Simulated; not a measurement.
# CuI (Marshite): the cost of one run

All numbers are computed with the Python package of the program. Level of theory: DFT PBE+D4, plane waves, PAW.

The COD entry's cell or inner coordinates are ideal or old and differ from later refinements, so a difference from it is no clean test against experiment.

## Step 1: Starting point

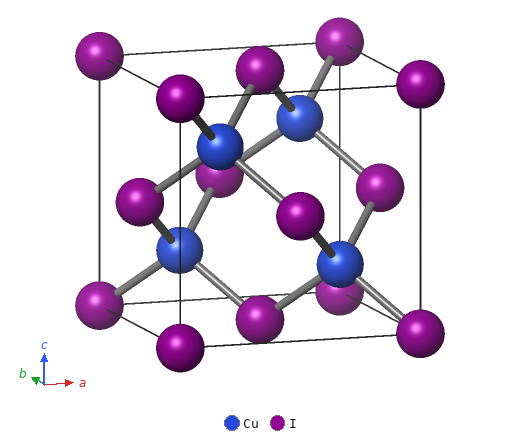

The structure that the script starts from, seen slightly off an axis (copper blue, iodine purple). The cell is the conventional one. Atoms on cell faces are repeated.

The script holds or builds the structure itself.

## Step 2: The code

Contents of optics.py:

```python
import dft as az
import matplotlib.pyplot as plt
import numpy as np

lattice = az.Lattice.of(
    [0.0, 3.0315, 3.0315],
    [3.0315, 0.0, 3.0315],
    [3.0315, 3.0315, 0.0],
)
sites = [
    ("Cu", [0.25, 0.25, 0.25]),
    ("I", [0.0, 0.0, 0.0]),
]
crystal = az.Crystal(lattice=lattice)
for symbol, position in sites:
    crystal = crystal.atom(symbol, position)

model = (
    crystal.calculation()
    .occupations("fixed")
    .kpoints(mesh=(6, 6, 6))
    .basis(470)
    .functional(az.Functional.PBE, dispersion="d4")
    .optics(energy_step=0.05, nscf_kmesh=(8, 8, 8), broadening_width=0.1)
)
res = model.run(threads=1, pin="off")
spectra = res.optics()
energy, filling = np.asarray(spectra.photon_energy_ev), spectra.band_filling
gapped = filling.kind == "insulating"
eps1 = np.asarray(filling.eps1 if gapped else filling.eps1_interband)[:3].mean(axis=0)
eps2 = np.asarray(filling.eps2 if gapped else filling.eps2_interband)[:3].mean(axis=0)
print("filling:", filling.kind, "- valid up to", round(spectra.valid_up_to_ev, 2), "eV,", spectra.n_bands, "bands")
top = min(12, spectra.valid_up_to_ev)
shown = energy <= top
plt.figure(figsize=(4.8, 3.2))
plt.plot(energy[shown], eps1[shown], label="eps1")
plt.plot(energy[shown], eps2[shown], label="eps2")
plt.xlabel("photon energy (eV)")
plt.legend()
plt.tight_layout()
plt.savefig("optics.png", dpi=100)
peak = int(np.argmax(np.where(shown & (energy > 0.3), eps2, 0)))
print(f"strongest absorption at {energy[peak]:.2f} eV, eps2 = {eps2[peak]:.2f}")
if gapped:
    print("eps_inf, bands beyond those summed included:", np.round(filling.eps_inf[:3], 3))
print("f-sum electrons:", np.round(filling.get("f_sum_n_eff"), 3))
```

## Step 3: The run

On the command line:

```console
> python optics.py
```

Q: Estimate wall time and peak memory on 1 thread of Arm Neoverse V2, shared host.

About 22 s, with a peak of 0.71 GiB.
